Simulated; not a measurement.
# PH (singlet): inputs that go wrong

2 inputs are run for PH (singlet) as typed; the log has to tell whether the result can be used and what must change.

Method: the settings change from run to run; program: unnamed code, Gaussian basis.

13 further runs of the same task are left out: 3 that didn't finish, 10 set aside as unsound or not needed. Runs told in other sessions of the task aren't counted.

**1. What is computed**

The geometry is a PBE0/def2-TZVPD stationary point (not a proven minimum) of the parent state, kept for this charge and spin.

2 atoms, charge 0, spin multiplicity 1.

Atoms are counted from 1 here; the program's logs count them from 0.

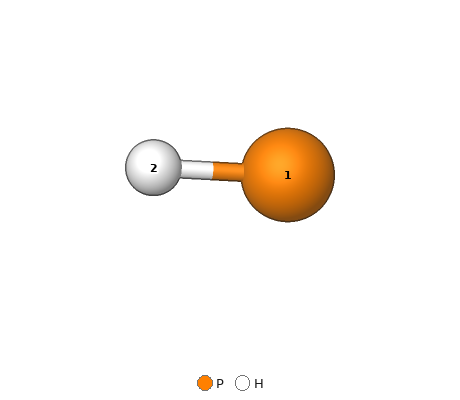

The structure; phosphorus orange, hydrogen white; atoms are numbered from 1 in the order of the file.

**2. Attempt 1**

File in.yaml:

```yaml
crystal:
  periodic: [false, false, false]
  atoms:
    - {symbol: P, position_ang: [0.000000, 0.000000, 0.000000]}
    - {symbol: H, position_ang: [0.000000, 0.000000, 1.442600]}
basis:
  gaussian: {orbitals: aug-cc-pVTZ}
magnetization: {spin_polarized: false, initial_magnetization: 6}
correlation: {method: ccsd, electrons: outside_noble_gas, diis_vectors: 4}
scf: {omitted_lower_state_checks: [cluster_reference]}
```

The run is started by

```bash
> dft run in.yaml --threads 1 --pin off --events-out ev --progress --plain --max-ram 2393MiB
```

Output:

```text
Functional definition: HF
  name "HF"
  cite "Fock, Z. Phys. 61, 126 (1930) doi:10.1007/BF01340294"
  parent pbe
  exchange = exact_x
  correlation = 0
these checks for a lower state are left out or cut short: cluster_reference
409 factors; integrals over basis functions are off by at most 1.1e-3 eV
mean field evaluation 1: about -9259.5159 eV, gradient 2.2e1 eV
mean field evaluation 2: about -9259.6710 eV, gradient 2.2e1 eV
mean field evaluation 4: about -9268.9281 eV, gradient 2.2e0 eV
mean field evaluation 8: about -9269.0989 eV, gradient 3.2e-1 eV
mean field evaluation 16: about -9269.1028 eV, gradient 1.1e-5 eV
mean field evaluation 32: about -9265.4040 eV, gradient 7.3e0 eV
mean field -9269.10282434 eV, -340.6332459709 hartree, gradient 2.2e-6 eV, S^2 12.000000; 4 other end points of the search recorded, 0 dependent functions left out
5 core orbitals not correlated: weight in the atoms' cores, before any rotation towards them, 1.000 or more for the frozen orbitals, at most 0.000 for the correlated occupied ones
reference -9269.10282434 eV, -340.6332459709 hartree; 6, 0 occupied and 62, 68 virtual orbitals, 409 factors
second order -0.95860607 eV of doubles, -0.00000002 eV of singles
cycle   1  -1.18012796 eV  change   -2.2e-1 eV  update   4.2e-2
cycle   2  -1.27337109 eV  change   -9.3e-2 eV  update   2.0e-2
cycle   3  -1.27224780 eV  change    1.1e-3 eV  update   7.6e-3
cycle   4  -1.27288053 eV  change   -6.3e-4 eV  update   2.4e-3
cycle   5  -1.27232678 eV  change    5.5e-4 eV  update   1.1e-3
cycle   6  -1.27281147 eV  change   -4.8e-4 eV  update   3.0e-4
cycle   7  -1.27286497 eV  change   -5.3e-5 eV  update   8.1e-5
cycle   8  -1.27280242 eV  change    6.3e-5 eV  update   2.2e-5
cycle   9  -1.27279828 eV  change    4.1e-6 eV  update   3.7e-6
Total energy: -9270.37562262 eV, -340.6800204449 hartree
Checks for a lower state left out: cluster_reference
```

Wall time 2.3 s (1 thread of Arm Neoverse N1, shared host).

**Diagnosis.** The run converged, which proves nothing about the input. Far too many unpaired electrons are asked for. Its energy belongs to the state of multiplicity 7, not to the singlet that was meant. Fix: set initial_magnetization to that of the wanted state.

**3. Attempt 2**

File in.yaml:

```yaml
crystal:
  periodic: [false, false, false]
  atoms:
    - {symbol: P, position_ang: [0.000000, 0.000000, 0.000000]}
    - {symbol: H, position_ang: [0.000000, 0.000000, 1.442600]}
basis:
  gaussian: {orbitals: aug-cc-pVTZ}
magnetization: {spin_polarized: false, initial_magnetization: 4}
correlation: {method: ccsd, electrons: outside_noble_gas}
output: {forces: true}
```

The command is unchanged.

Output (excerpt; [...] marks lines left out):

```text
Functional definition: HF
  name "HF"
  cite "Fock, Z. Phys. 61, 126 (1930) doi:10.1007/BF01340294"
  parent pbe
[...]
409 factors; integrals over basis functions are off by at most 1.1e-3 eV
[...]
mean field -9281.06244342 eV, -341.0727538658 hartree, gradient 2.2e-6 eV, S^2 6.000000; 6 other end points of the search recorded, 0 dependent functions left out
[...]
determinant -9281.06244342 eV, -341.0727538658 hartree, with singles and doubles -9284.09782416 eV, -341.1843020504 hartree
determinant -9279.54613885 eV, -341.0170307006 hartree, with singles and doubles -9282.43216654 eV, -341.1230902620 hartree
determinant -9278.60330256 eV, -340.9823821059 hartree, with singles and doubles -9281.38768537 eV, -341.0847062869 hartree
determinant -9278.41367649 eV, -340.9754134763 hartree, with singles and doubles -9281.16316924 eV, -341.0764554713 hartree
5 core orbitals not correlated: weight in the atoms' cores, before any rotation towards them, 1.000 or more for the frozen orbitals, at most 0.000 for the correlated occupied ones
reference -9281.06244342 eV, -341.0727538658 hartree; 5, 1 occupied and 63, 67 virtual orbitals, 409 factors
second order -2.44402523 eV of doubles, -0.05904067 eV of singles
cycle   1  -2.99875976 eV  change   -2.4e-1 eV  update   1.7e-2
[...]
cycle  13  -3.01636995 eV  change    1.7e-7 eV  update   3.7e-7
[...]
Total energy: -9284.07881338 eV, -341.1836034169 hartree
Atom 0 at     0.000000     0.000000     0.000000 Å, force     0.000000    -0.000000    -6.499270 eV/Å
Atom 1 at     0.000000     0.000000     1.442600 Å, force    -0.000000     0.000000     6.499270 eV/Å
Dipole moment:     0.000000    -0.000000    -0.039346 e Å
```

Wall time 12 s (1 thread of Arm Neoverse N1, shared host); peak memory 0.29 GiB.

Diagnosis: The run converged, which proves nothing about the input. Far too many unpaired electrons are asked for. Its energy belongs to the state of multiplicity 5, not to the singlet that was meant. Cure: set initial_magnetization to that of the wanted state.

**4. How the runs ended**

```
attempt                     level      ended                                          cause   time
      1  CCSD on ROHF/aug-cc-pVTZ  converged  far too many unpaired electrons are asked for  2.3 s
      2  CCSD on ROHF/aug-cc-pVTZ  converged  far too many unpaired electrons are asked for   12 s
```

2 converged. The input that converges on a wrong geometry or spin is the dangerous one: no error points at it, so geometry and ⟨S²⟩ have to be checked.
